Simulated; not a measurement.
# Ta: which phonons feel the volume

Ta in the cubic space group Im3̄m; a = 3.282 Å. Phonons computed with PBEsol by linear response on a 4 × 4 × 4 mesh of wavevectors (a plane-wave cutoff of 420 eV and 20 × 20 × 20 k-points).

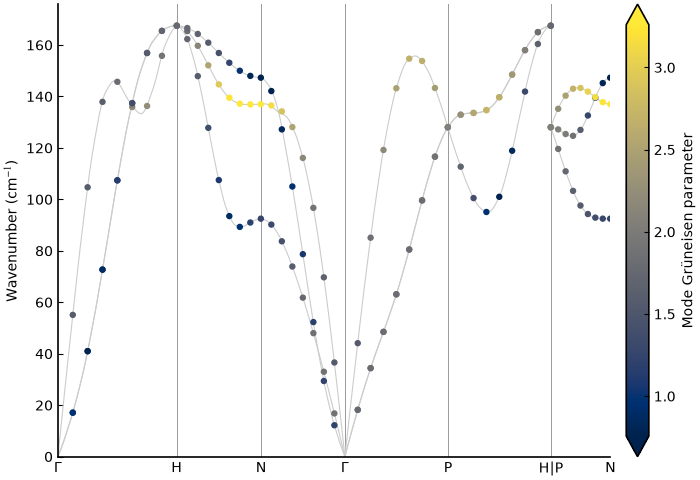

The Grüneisen parameter of a mode, −d ln ω / d ln V, tells how its frequency responds to a change of volume; here it comes from phonons at 98.5 and 101.5 % of the volume. Apart from Γ itself it runs on this path from 0.64 (between P and H, about 50 % of the way from P, 101 cm⁻¹) to 3.33 (between N and H, about 25 % of the way from N, 137 cm⁻¹). All the modes shown soften when the crystal expands.

Cost of the run (DFPT phonons, PBEsol, Ta, 1 atom, k-mesh 20×20×20, cutoff 420 eV, q-mesh 4×4×4): 73 s of wall time on 8 threads of Arm Neoverse V1, shared host.
